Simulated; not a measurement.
# AlF (triplet): one geometry, many settings

What do other methods and options give for AlF (triplet) at this geometry, and how long do they take?

The runs use an electronic-structure code, Gaussian basis; the settings change from run to run.

24 further runs of the same task are left out: 10 for a known fault of the program, 4 that didn't finish, 10 set aside as unsound or not needed. Runs told in other sessions of the task aren't counted.

**1. The system**

The geometry is a PBE0/def2-TZVPD stationary point (not a proven minimum) of the parent state, kept for this charge and spin.

2 atoms, charge 0, spin multiplicity 3.

Atoms are counted from 1 here; the program's logs count them from 0.

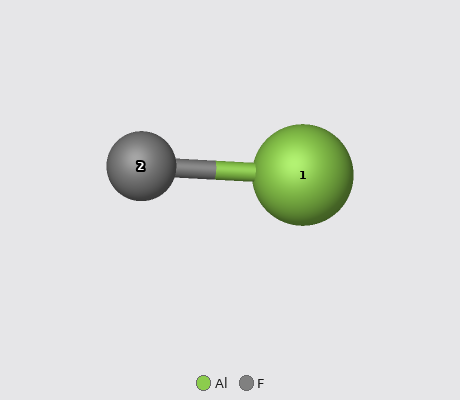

The geometry (aluminium green, fluorine grey); atoms are numbered from 1 in the order of the file.

**2. HF (UHF)/6-31G***

Input file in.yaml:

```yaml
crystal:
  periodic: [false, false, false]
  atoms:
    - {symbol: Al, position_ang: [0.000000, 0.000000, 0.000000]}
    - {symbol: F, position_ang: [0.000000, 0.000000, 1.734200]}
basis:
  gaussian: {orbitals: "6-31G*"}
magnetization: {spin_polarized: true, initial_magnetization: 2}
hamiltonian: {xc: hf}
output: {orbitals: {seedname: orbitals}}
```

Launch:

```console
dft run in.yaml --threads 1 --pin off --events-out ev --progress --plain --max-ram 2393MiB
```

Standard output:

```text
Functional definition: HF
  name "HF"
  cite "Fock, Z. Phys. 61, 126 (1930) doi:10.1007/BF01340294"
  parent pbe
  exchange = exact_x
  correlation = 0
290 factors; integrals over basis functions are off by at most 7.9e-4 eV
mean field evaluation 1: about -9285.5260 eV, gradient 1.8e1 eV
mean field evaluation 2: about -9285.5425 eV, gradient 1.8e1 eV
mean field evaluation 4: about -9287.3898 eV, gradient 2.5e0 eV
mean field evaluation 8: about -9287.5229 eV, gradient 1.2e-1 eV
mean field evaluation 16: about -9286.8651 eV, gradient 1.2e1 eV
mean field -9287.52323225 eV, -341.3101834757 hartree, gradient 7.4e-5 eV, S^2 2.001360; 0 other end points of the search recorded, 0 dependent functions left out
reference -9287.52323225 eV, -341.3101834757 hartree; 12, 10 occupied and 22, 24 virtual orbitals, 290 factors
Total energy: -9287.52323225 eV, -341.3101834757 hartree
```

Wall time 0.12 s (1 thread of Intel Xeon 6975P-C, shared host).

From the report: ⟨S²⟩ of the determinant 2.001 (pure triplet: 2.00).

**3. HF (UHF)/cc-pVDZ**

Edit in.yaml of step 2 so:

```diff
@@ -6,3 +6,3 @@
 basis:
-  gaussian: {orbitals: "6-31G*"}
+  gaussian: {orbitals: cc-pVDZ}
 magnetization: {spin_polarized: true, initial_magnetization: 2}
```

Same command.

Standard output:

```text
Functional definition: HF
  name "HF"
  cite "Fock, Z. Phys. 61, 126 (1930) doi:10.1007/BF01340294"
  parent pbe
  exchange = exact_x
  correlation = 0
311 factors; integrals over basis functions are off by at most 9.2e-4 eV
mean field evaluation 1: about -9286.0421 eV, gradient 1.8e1 eV
mean field evaluation 2: about -9286.0837 eV, gradient 1.8e1 eV
mean field evaluation 4: about -9287.9558 eV, gradient 2.4e0 eV
mean field evaluation 8: about -9288.1055 eV, gradient 1.4e-1 eV
mean field evaluation 16: about -9287.6724 eV, gradient 4.4e0 eV
mean field -9288.10594047 eV, -341.3315976078 hartree, gradient 1.5e-5 eV, S^2 2.001366; 0 other end points of the search recorded, 0 dependent functions left out
reference -9288.10594047 eV, -341.3315976078 hartree; 12, 10 occupied and 20, 22 virtual orbitals, 311 factors
Total energy: -9288.10594047 eV, -341.3315976078 hartree
```

It took 0.15 s on 1 thread of Intel Xeon 6975P-C, shared host.

From the report: ⟨S²⟩ of the determinant 2.001 (pure triplet: 2.00).

**4. MRCISD+Q(4,7)/6-31G**

Input file in.yaml:

```yaml
crystal:
  periodic: [false, false, false]
  atoms:
    - {symbol: Al, position_ang: [0.000000, 0.000000, 0.000000]}
    - {symbol: F, position_ang: [0.000000, 0.000000, 1.734200]}
basis:
  gaussian: {orbitals: 6-31G, point_charges: [{charge: -1.00, position_ang: [3.788, 0.423, 0.420]}]}
magnetization: {spin_polarized: false, initial_magnetization: 2}
correlation: {method: fic_mrcisd_q, electrons: outside_noble_gas, active_space: {window: {electrons: 4, orbitals: 7}}}
scf: {lower_state_search: off}
```

The command is unchanged.

Standard output, shortened:

```text
Functional definition: HF
  name "HF"
  cite "Fock, Z. Phys. 61, 126 (1930) doi:10.1007/BF01340294"
  parent pbe
[...]
216 factors; integrals over basis functions are off by at most 2.7e-4 eV
[...]
mean field -9287.01404163 eV, -341.2914710658 hartree, gradient 2.5e-6 eV, S^2 2.000000; 0 other end points of the search recorded, 0 dependent functions left out
reference -9287.01404163 eV, -341.2914710658 hartree; 12, 10 occupied and 10, 12 virtual orbitals, 216 factors
state -9287.55492062 eV, -341.3113480018 hartree
contracted CI cycle   1: correlation 0.00000000 eV, 0.0000000000 hartree, residual 1.92e1 eV
contracted CI cycle   2: correlation -2.98990524 eV, -0.1098769910 hartree, residual 3.04e0 eV
contracted CI cycle   3: correlation -3.11379128 eV, -0.1144297191 hartree, residual 1.07e0 eV
contracted CI cycle   4: correlation -3.13277939 eV, -0.1151275190 hartree, residual 3.66e-1 eV
contracted CI cycle   5: correlation -3.13518983 eV, -0.1152161013 hartree, residual 1.25e-1 eV
contracted CI cycle   6: correlation -3.13542513 eV, -0.1152247482 hartree, residual 4.58e-2 eV
contracted CI cycle   7: correlation -3.13545623 eV, -0.1152258910 hartree, residual 1.31e-2 eV
contracted CI cycle   8: correlation -3.13545930 eV, -0.1152260039 hartree, residual 4.88e-3 eV
contracted CI cycle   9: correlation -3.13545972 eV, -0.1152260195 hartree, residual 1.88e-3 eV
contracted CI cycle  10: correlation -3.13545978 eV, -0.1152260218 hartree, residual 6.76e-4 eV
state -9287.55492062 eV, -341.3113480018 hartree; corrected -9290.80294285 eV, -341.4307106174 hartree
Total energy: -9290.80294285 eV, -341.4307106174 hartree
Checks for a lower state left out: stability, starts, cluster_reference, orbital_swaps, neighbouring_geometries, increment
```

It took 0.72 s on 1 thread of Intel Xeon 6975P-C, shared host.

From the report: 441 determinants; active occupations 1.98, 1.00, 1.00, 0.02, 0.00, 0.00, 0.00.

**5. CCSD(T) on ROHF/aug-cc-pVDZ**

Input file in.yaml:

```yaml
crystal:
  periodic: [false, false, false]
  atoms:
    - {symbol: Al, position_ang: [0.000000, 0.000000, 0.000000]}
    - {symbol: F, position_ang: [0.000000, 0.000000, 1.734200]}
basis:
  gaussian: {orbitals: aug-cc-pVDZ}
magnetization: {spin_polarized: false, initial_magnetization: 2}
correlation: {method: ccsd_t, electrons: all}
scf: {lower_state_search: off}
```

The command is unchanged.

Standard output, shortened:

```text
Functional definition: HF
  name "HF"
  cite "Fock, Z. Phys. 61, 126 (1930) doi:10.1007/BF01340294"
  parent pbe
[...]
482 factors; integrals over basis functions are off by at most 6.1e-4 eV
[...]
mean field -9288.57929568 eV, -341.3489930910 hartree, gradient 7.6e-6 eV, S^2 2.000000; 0 other end points of the search recorded, 0 dependent functions left out
reference -9288.57929568 eV, -341.3489930910 hartree; 12, 10 occupied and 38, 40 virtual orbitals, 482 factors
second order -6.60764875 eV of doubles, -0.00642918 eV of singles
cycle   1  -6.47545768 eV  change    1.4e-1 eV  update   7.9e-2
[...]
cycle  10  -6.69431888 eV  change   -1.1e-5 eV  update   1.8e-5
perturbative correction -0.16596106 eV, -0.0060989563 hartree
Total energy: -9295.43957562 eV, -341.6011037287 hartree
Checks for a lower state left out: stability, starts, cluster_reference, orbital_swaps, neighbouring_geometries, increment
```

It took 1.5 s on 1 thread of Intel Xeon 6975P-C, shared host.

From the report: correlation -6.8603 eV; T1 0.014; largest double amplitude 0.03.

**6. CISD/aug-cc-pVDZ**

Edit in.yaml of step 5 so:

```diff
@@ -8,3 +8,4 @@
 magnetization: {spin_polarized: false, initial_magnetization: 2}
-correlation: {method: ccsd_t, electrons: all}
+correlation: {active_space: {ras: {orbitals: [4, 2, 38], electrons: 10, max_holes: 2, max_particles: 2}, fixed_orbitals: true}}
 scf: {lower_state_search: off}
+output: {forces: true}
```

Same command.

Standard output, shortened:

```text
Functional definition: HF
  name "HF"
  cite "Fock, Z. Phys. 61, 126 (1930) doi:10.1007/BF01340294"
  parent pbe
[...]
482 factors; integrals over basis functions are off by at most 6.1e-4 eV
[...]
mean field -9288.57929568 eV, -341.3489930910 hartree, gradient 7.6e-6 eV, S^2 2.000000; 0 other end points of the search recorded, 0 dependent functions left out
reference -9288.57929568 eV, -341.3489930910 hartree; 12, 10 occupied and 38, 40 virtual orbitals, 482 factors
state -9294.79604073 eV, -341.5774542576 hartree
[...]
Total energy: -9294.79604073 eV, -341.5774542576 hartree
Atom 0 at     0.000000     0.000000     0.000000 Å, force     0.000000    -0.000000     1.055118 eV/Å
Atom 1 at     0.000000     0.000000     1.734200 Å, force    -0.000000     0.000000    -1.055118 eV/Å
Dipole moment:     0.000000    -0.000000    -0.470526 e Å
Checks for a lower state left out: starts, cluster_reference, orbital_swaps, neighbouring_geometries, increment
```

It took 3.9 s on 1 thread of Intel Xeon 6975P-C, shared host.

From the report: 53,046 determinants.

**7. CASCI(2,4)/6-31G***

Input file in.yaml:

```yaml
crystal:
  periodic: [false, false, false]
  atoms:
    - {symbol: Al, position_ang: [0.000000, 0.000000, 0.000000]}
    - {symbol: F, position_ang: [0.000000, 0.000000, 1.734200]}
basis:
  gaussian: {orbitals: "6-31G*"}
magnetization: {spin_polarized: false, initial_magnetization: 2}
hamiltonian: {pseudopotentials: {relativity: scalar}}
correlation: {active_space: {window: {electrons: 2, orbitals: 4}, fixed_orbitals: true}}
```

Same command.

Standard output:

```text
Functional definition: HF
  name "HF"
  cite "Fock, Z. Phys. 61, 126 (1930) doi:10.1007/BF01340294"
  parent pbe
  exchange = exact_x
  correlation = 0
290 factors; integrals over basis functions are off by at most 7.9e-4 eV
mean field evaluation 1: about -9298.3084 eV, gradient 2.7e1 eV
mean field evaluation 2: about -9298.3236 eV, gradient 2.7e1 eV
mean field evaluation 4: about -9300.4352 eV, gradient 1.7e0 eV
mean field evaluation 8: about -9300.4698 eV, gradient 9.4e-2 eV
mean field evaluation 16: about -9300.4709 eV, gradient 4.4e-1 eV
mean field -9300.46982387 eV, -341.7859619423 hartree, gradient 3.8e-6 eV, S^2 2.000000; 2 other end points of the search recorded, 0 dependent functions left out
reference -9300.46982387 eV, -341.7859619423 hartree; 12, 10 occupied and 22, 24 virtual orbitals, 290 factors
state -9300.46982387 eV, -341.7859619423 hartree
Total energy: -9300.46982387 eV, -341.7859619423 hartree
Relativity: scalar
```

It took 0.18 s on 1 thread of Intel Xeon 6975P-C, shared host.

From the report: 4 determinants; active occupations 1.00, 1.00, 0.00, 0.00. With so small a space the active step adds no correlation: the energy is the mean field's.

**8. MP2 on ROHF/def2-SVP**

Input file in.yaml:

```yaml
crystal:
  periodic: [false, false, false]
  atoms:
    - {symbol: Al, position_ang: [0.000000, 0.000000, 0.000000]}
    - {symbol: F, position_ang: [0.000000, 0.000000, 1.734200]}
basis:
  gaussian: {orbitals: def2-SVP}
magnetization: {spin_polarized: false, initial_magnetization: 2}
correlation: {method: mp2, electrons: all}
accuracy: high
output: {forces: true}
```

Launched as before.

Standard output, shortened:

```text
Functional definition: HF
  name "HF"
  cite "Fock, Z. Phys. 61, 126 (1930) doi:10.1007/BF01340294"
  parent pbe
[...]
519 factors; integrals over basis functions are off by at most 3.9e-9 eV
[...]
mean field -9283.52769294 eV, -341.1633501146 hartree, gradient 1.9e-8 eV, S^2 2.000000; 2 other end points of the search recorded, 0 dependent functions left out
reference -9283.52769294 eV, -341.1633501146 hartree; 12, 10 occupied and 20, 22 virtual orbitals, 519 factors
second order -6.03739852 eV of doubles, -0.00717706 eV of singles
[...]
Total energy: -9289.57226852 eV, -341.3854841699 hartree
Atom 0 at     0.000000     0.000000     0.000000 Å, force     0.000000    -0.000000     1.399580 eV/Å
Atom 1 at     0.000000     0.000000     1.734200 Å, force    -0.000000    -0.000000    -1.399580 eV/Å
Dipole moment:     0.000000    -0.000000    -0.564759 e Å
```

Wall time 0.39 s (1 thread of Intel Xeon 6975P-C, shared host).

**9. MP2 on ROHF/aug-cc-pVDZ**

Edit in.yaml of step 8 so:

```diff
@@ -6,3 +6,3 @@
 basis:
-  gaussian: {orbitals: def2-SVP}
+  gaussian: {orbitals: aug-cc-pVDZ}
 magnetization: {spin_polarized: false, initial_magnetization: 2}
@@ -10,2 +10 @@
 accuracy: high
-output: {forces: true}
```

Same command.

Standard output:

```text
Functional definition: HF
  name "HF"
  cite "Fock, Z. Phys. 61, 126 (1930) doi:10.1007/BF01340294"
  parent pbe
  exchange = exact_x
  correlation = 0
898 factors; integrals over basis functions are off by at most 3.0e-9 eV
mean field evaluation 1: about -9285.6879 eV, gradient 2.9e1 eV
mean field evaluation 2: about -9285.7063 eV, gradient 2.9e1 eV
mean field evaluation 4: about -9288.5132 eV, gradient 2.1e0 eV
mean field evaluation 8: about -9288.5782 eV, gradient 2.1e-1 eV
mean field evaluation 16: about -9288.5794 eV, gradient 1.9e-8 eV
mean field evaluation 32: about -9286.2269 eV, gradient 6.7e0 eV
mean field -9288.57936427 eV, -341.3489956116 hartree, gradient 2.1e-8 eV, S^2 2.000000; 3 other end points of the search recorded, 0 dependent functions left out
mean field evaluation 64: about -9288.5893 eV, gradient 1.8e-1 eV
reference -9288.57936427 eV, -341.3489956116 hartree; 12, 10 occupied and 38, 40 virtual orbitals, 898 factors
second order -6.60768708 eV of doubles, -0.00642914 eV of singles
Total energy: -9295.19348049 eV, -341.5920598995 hartree
```

Wall time 0.75 s (1 thread of Intel Xeon 6975P-C, shared host).

**10. CCSDT(Q)/B/6-31G**

Input file in.yaml:

```yaml
crystal:
  periodic: [false, false, false]
  atoms:
    - {symbol: Al, position_ang: [0.000000, 0.000000, 0.000000]}
    - {symbol: F, position_ang: [0.000000, 0.000000, 1.734200]}
basis:
  gaussian: {orbitals: 6-31G}
magnetization: {spin_polarized: true, initial_magnetization: 2}
hamiltonian: {xc: {name: PBE0}}
correlation: {method: ccsdt_q_b, electrons: valence}
accuracy: high
output: {forces: true}
```

The command is unchanged.

Standard output, shortened:

```text
Functional definition: PBE0
  name "PBE0"
  cite "Adamo & Barone, J. Chem. Phys. 110, 6158 (1999) doi:10.1063/1.478522"
  cite "Perdew, Burke & Ernzerhof, Phys. Rev. Lett. 77, 3865 (1996) doi:10.1103/PhysRevLett.77.3865"
  parent pbe
[...]
404 factors; integrals over basis functions are off by at most 2.7e-9 eV
[...]
mean field -9304.90263528 eV, -341.9488647569 hartree, gradient 2.7e-8 eV, S^2 2.001686; 2 other end points of the search recorded, 0 dependent functions left out
6 core orbitals not correlated: weight in the atoms' cores, before any rotation towards them, 1.000 or more for the frozen orbitals, at most 0.000 for the correlated occupied ones
reference -9286.24257666 eV, -341.2631202508 hartree; 6, 4 occupied and 10, 12 virtual orbitals, 404 factors
second order -4.12342294 eV of doubles, -0.24406411 eV of singles
cycle   1  -3.80830975 eV  change    5.4e-1 eV  update   1.1e-1
[...]
cycle  29  -4.14926968 eV  change   3.9e-10 eV  update  5.1e-10
perturbative correction -0.01563098 eV, -0.0005744278 hartree
[...]
Total energy: -9290.40747731 eV, -341.4161775268 hartree
Atom 0 at     0.000000     0.000000     0.000000 Å, force    -0.000000     0.000000    -0.237144 eV/Å
Atom 1 at     0.000000     0.000000     1.734200 Å, force     0.000000     0.000000     0.237144 eV/Å
Dipole moment:     0.000000     0.000000    -0.668329 e Å
```

Wall time 10 s (1 thread of Intel Xeon 6975P-C, shared host).

From the report: ⟨S²⟩ of the determinant 2.002 (pure triplet: 2.00); correlation -4.1649 eV; T1 0.017; largest double amplitude 0.04. The orbitals are Kohn-Sham ones, so correlation energy and T1 don't compare with those on Hartree-Fock orbitals.

**11. The runs in one table**

Where basis and cores are those of an earlier UCCSDT(Q)/aug-cc-pVDZ run (-9295.2614 eV), and the records show the same count of frozen orbitals and kind of state, the miss against it is given; a blank cell means that this couldn't be shown.

| level | correlated | functions | energy (eV) | from UCCSDT(Q) (meV) | time |
| --- | --- | --- | --- | --- | --- |
| HF (UHF)/6-31G* |  | 34 | -9287.5232 |  | 0.12 s |
| HF (UHF)/cc-pVDZ |  | 32 | -9288.1059 |  | 0.15 s |
| MRCISD+Q(4,7)/6-31G (beside a point charge) | outside noble gas | 22 | -9290.8029 |  | 0.72 s |
| CCSD(T) on ROHF/aug-cc-pVDZ | all | 50 | -9295.4396 |  | 1.5 s |
| CISD/aug-cc-pVDZ | outside noble gas | 50 | -9294.7960 | 465.4 | 3.9 s |
| CASCI(2,4)/6-31G* (relativity set) |  | 34 | -9300.4698 |  | 0.18 s |
| MP2 on ROHF/def2-SVP | all | 32 | -9289.5723 |  | 0.39 s |
| MP2 on ROHF/aug-cc-pVDZ | all | 50 | -9295.1935 |  | 0.75 s |
| CCSDT(Q)/B/6-31G (on PBE0 orbitals) | valence | 22 | -9290.4075 |  | 10 s |

**12. What came out**

| quantity | value |
| --- | --- |
| runs | 9 |
| quickest | HF (UHF)/6-31G*, 0.12 s |
| slowest | CCSDT(Q)/B/6-31G (on PBE0 orbitals), 10 s |

What this shows: Total energies in different bases, with other cores or another treatment of relativity can't be set against each other. CCSDT(Q)/B/6-31G (on PBE0 orbitals) took 84 times as long as HF (UHF)/6-31G*; the jobs differ in more than the method.
